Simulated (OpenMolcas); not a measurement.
# Cu²⁺: multiconfigurational calculation

- system: Cu²⁺, among 4 point charges of −2 e at 1.67 Å, tetrahedron (Td), whose field is part of the energies.
- method: state-averaged SS-CASPT2, IPEA shift 0.25, imaginary shift 0.1 hartree, closed shells 3s 3p correlated, active space 9 electrons in the shell 3d, basis ANO-RCC-VDZP, DKH2 scalar Hamiltonian, spin-orbit coupling by RASSI with atomic mean-field integrals (OpenMolcas)

### The input
```
&GATEWAY
Coord
1

Cu 0.0 0.0 0.0
Basis=ANO-RCC-VDZP
Group=NoSym
NoMove
AngMom=0.0 0.0 0.0
AMFI
XField
4 Angstrom 0
0.964175 0.964175 0.964175 -2.000000
0.964175 -0.964175 -0.964175 -2.000000
-0.964175 0.964175 -0.964175 -2.000000
-0.964175 -0.964175 0.964175 -2.000000
&SEWARD
&RASSCF
FileOrb=start.orb
Symmetry=1
Spin=2
nActEl=9 0 0
Inactive=9
Ras2=5
CIRoot=5 5 1
SDav=5
CIMx=300
Iter=120 100
PrWF=0.3
OrbListing=Nothing
MaxOrb=0
>>> COPY $Project.JobIph JOB001
&RASSI
NrOfJobIphs=1 5
1 2 3 4 5
IphNames
JOB001
EJob
SpinOrbit
DIPRint=1.0
SOCoupling=1000.0
Subsets=2
Property=9
'ANGMOM' 1 'ANGMOM' 2 'ANGMOM' 3 'MLTPL  1' 1 'MLTPL  1' 2 'MLTPL  1' 3
'AMFI' 1 'AMFI' 2 'AMFI' 3
SOProperty=3
'ANGMOM' 1 'ANGMOM' 2 'ANGMOM' 3
>>> COPY JOB001 $Project.JobIph
&CASPT2
Multistate=5 1 2 3 4 5
NoMult
Frozen=5
IPEA=0.25
Imaginary=0.1
MaxIter=60
WThr=0.0 0.3 0.05
PrWF=0.5
NoMix
```

The file start.orb holds starting orbitals from an earlier step. A driver script formed the levels outside the program, from RASSI's spin-orbit matrix and the CASPT2 energies (for multi-state variants, the effective Hamiltonian), averaged over the components of each term or state. The log and the time are those of the CASPT2 step.

Hardware: 1 CPU thread, shared host.

Launched with:
```bash
OMP_NUM_THREADS=1 MOLCAS_MEM=1689 MOLCAS_PROJECT=a pymolcas a.inp > a.log  # once for each step of the input, in one work folder
```

### Log (extracts)
```
--- CASPT2 ---
Orbital specifications:
      -----------------------

      Symmetry species                           1
                                                 a
      Frozen orbitals                            5
      Inactive orbitals                          4
      Active orbitals                            5
      Secondary orbitals                        20
      Deleted orbitals                           0
      Number of basis functions                 34
Type of calculation                        SS-CASPT2
      Fock operator                              state-specific
      IPEA shift                                 0.25
      Real shift                                 0.00
      Imaginary shift                            0.10
      The input orbitals will be transformed to quasi-canonical
Reference energy:       -1657.3273788711
      E2 (Non-variational):      -0.5392047903
      Shift correction:          -0.0001487062
      E2 (Variational):          -0.5393534965
      Total energy:           -1657.8667323676
      Residual norm:              0.0000002379
      Reference weight:           0.92711
      Contributions to the CASPT2 correlation energy
      Active & Virtual Only:         -0.3120298576
      One Inactive Excited:          -0.1772786344
      Two Inactive Excited:          -0.0498962983
Reference energy:       -1657.3273788711
      E2 (Non-variational):      -0.5392931925
      Shift correction:          -0.0001499341
      E2 (Variational):          -0.5394431266
      Total energy:           -1657.8668219977
      Residual norm:              0.0000003070
      Reference weight:           0.92705
      Contributions to the CASPT2 correlation energy
      Active & Virtual Only:         -0.3120631308
      One Inactive Excited:          -0.1773250301
      Two Inactive Excited:          -0.0499050316
::    CASPT2 Root  1     Total energy:  -1657.86673237
::    CASPT2 Root  2     Total energy:  -1657.86682200
::    CASPT2 Root  3     Total energy:  -1657.86676816
::    CASPT2 Root  4     Total energy:  -1657.85643754
::    CASPT2 Root  5     Total energy:  -1657.85643599
```

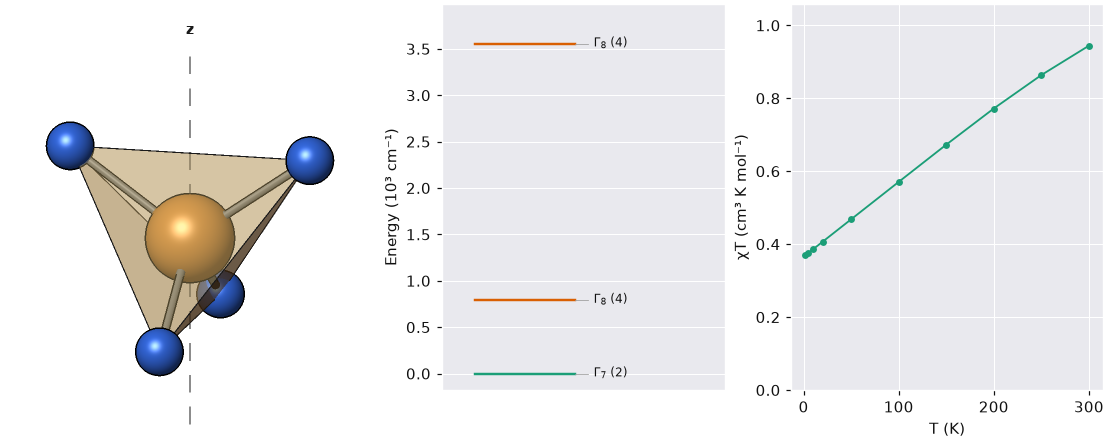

Fig. 1: Cu²⁺ (3d⁹) among 4 point charges of −2 e at 1.67 Å, arranged as: tetrahedron (Td), with its levels and susceptibility. Labels give the representation in O, Td, D4 or D3 as the site allows (double group for half-integer spin) where it could be assigned and, in brackets, the degeneracy; spin-free states, where drawn, share the zero of the spin-orbit levels. Powder susceptibility by Van Vleck's formula. The ground level is Γ₇, a Kramers doublet, 100 % from states of spin multiplicity 2. Its principal g values are 1.97, 1.97 and 1.97, isotropic. The next level lies at 793 cm⁻¹ (Γ₈). χT is 0.370 cm³ K mol⁻¹ at 2 K and 0.944 at 300 K, an effective moment of 2.75 μB.

### Results in brief

- outcome: converged
- energy of the lowest spin-free term: −1657.86677 hartree
- energy of the lowest spin-orbit level: −1657.87057 hartree
- CASPT2 correlation energy: −0.5394 hartree
- largest spread among components of a term: 19.7 cm⁻¹
- lowest reference weight: 0.927
- wall time: 0.67 s

### Notes

To bear in mind: point charges lack covalency, field too small at true ligand charges.
